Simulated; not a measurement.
## Electronic structure of Si in real space

The calculation's input:

```
crystal:
  lattice:
    - [0.0, 2.71547, 2.7697794]
    - [2.71547, 0.0, 2.7697794]
    - [2.71547, 2.71547, 0.0]
  atoms:
    - { symbol: Si, position: [0.5, 0.5, 0.5] }
    - { symbol: Si, position: [0.75, 0.75, 0.75] }
kpoints:
  mp_grid: { grid: [11, 11, 11] }
scf:
  occupations: { method: fermi_dirac, width: 0.08 }
hamiltonian:
  xc: lda
  pseudopotentials: { kind: paw }
output:
  forces: true
  stress: true
  eigenvalues: true
  efg: { contact_densities: true }
  write_density: true
  write_potential: true
  elf: true
  volumetric_format: npy
```

Run with:

```sh
dft run input.yaml --threads 1 --pin off --max-ram 3072MiB --backend cpu --events-out ev --progress --plain --runs-dir out
```

Below, planes, directions and counts refer to the conventional cell (a = 3.84 Å, b = 3.84 Å, c = 5.54 Å, α = 90.00°, β = 90.00°, γ = 90.00°).

Space group I4₁/amd; changed on purpose from its base cell (zz strain of +2 %, PAW files); computed pressure about −3 GPa in this cell.

The calculation used an electronic-structure code, DFT, LDA, PAW with the program's default frozen-core files, scalar-relativistic.

The density is the valence pseudo-density of a PAW calculation; it isn't the true density close to the nuclei.

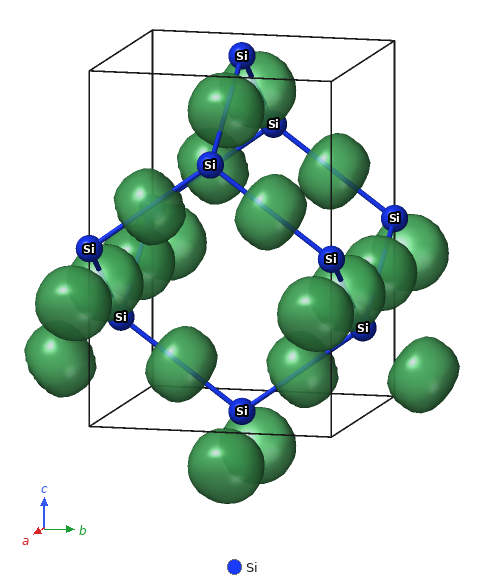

Figure 1. Isosurface of the electron localisation function at 0.85 (green), seen slightly off an axis. Only the valence region is drawn (cores and ρ < 0.01 e/Å³ removed). Sticks mark near contacts.

Describe the localisation domains.

Answer. The ELF exceeds this value in eight regions between bonded Si–Si atoms (shared pairs), counted in one cell of 4 atoms. Regions shared between cells count once. Along the contacts the grid gives the following. Si–Si (2.37 Å): the ELF peaks at about 0.95 between the atoms; a shared electron pair.

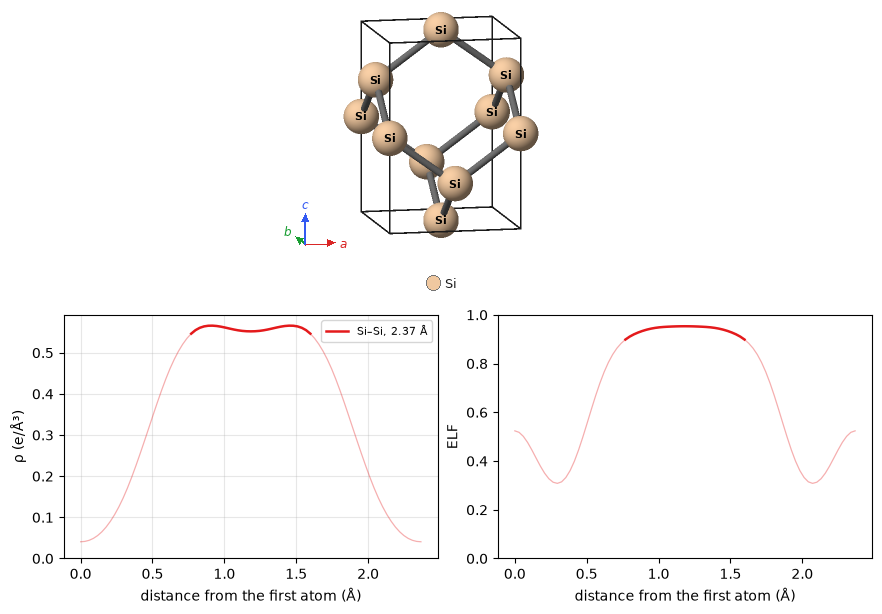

Figure 2. Valence charge density (pseudo) and electron localisation function along straight lines between neighbouring atoms. Thin, pale parts lie inside the atomic spheres. The structure is drawn too.

What can be read from the curves?

Answer. Si–Si (2.37 Å): ρ is about 0.55 e/Å³ halfway; the ELF peaks at about 0.95 between the atoms: a covalent bond.

The run behind this (2 atoms in its input) took 2.8 s of wall time on one thread of Intel Xeon Platinum 8488C (Sapphire Rapids), with a peak memory of 0.37 GiB. The host was shared with other jobs. The program was a development build.
